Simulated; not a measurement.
# Atoms in SrN₂

SrN₂ in the tetragonal space group I4/mmm, a = 3.716 Å and c = 6.156 Å. The picture shows the structure after relaxing cell and atoms with LDA.

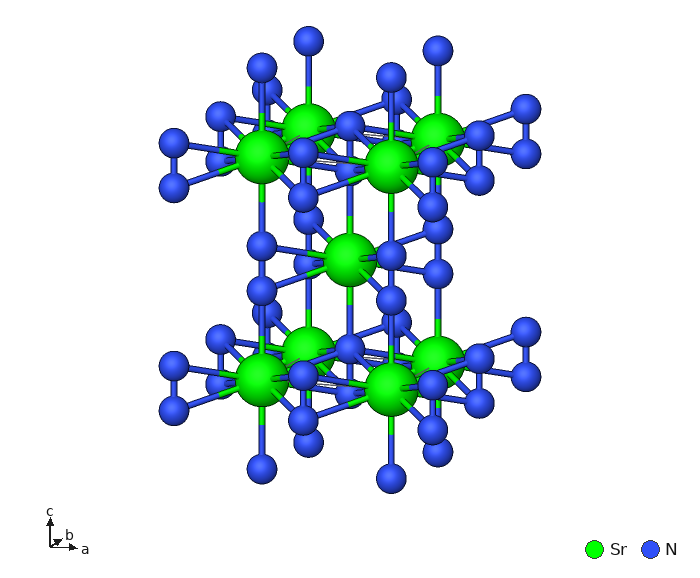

Atoms beyond the cell are drawn where they complete the neighbours of those inside.

Around each Sr lie ten N, two at 2.46 Å and eight at 2.70 Å. Each N is bound to one N and five Sr. Taken together, the bonds run through the whole crystal in three dimensions.

The conventional cell holds 2 formula units in 85.0 Å³, which makes a density of 4.52 g/cm³. Whether SrN₂ takes this structure at room conditions isn't tested here.

Cost of the run (cell relaxation, LDA, SrN2, 3 atoms, k-mesh 14×14×14, cutoff 420 eV): 48 s of wall time on 1 thread of Arm Neoverse V2, shared host.
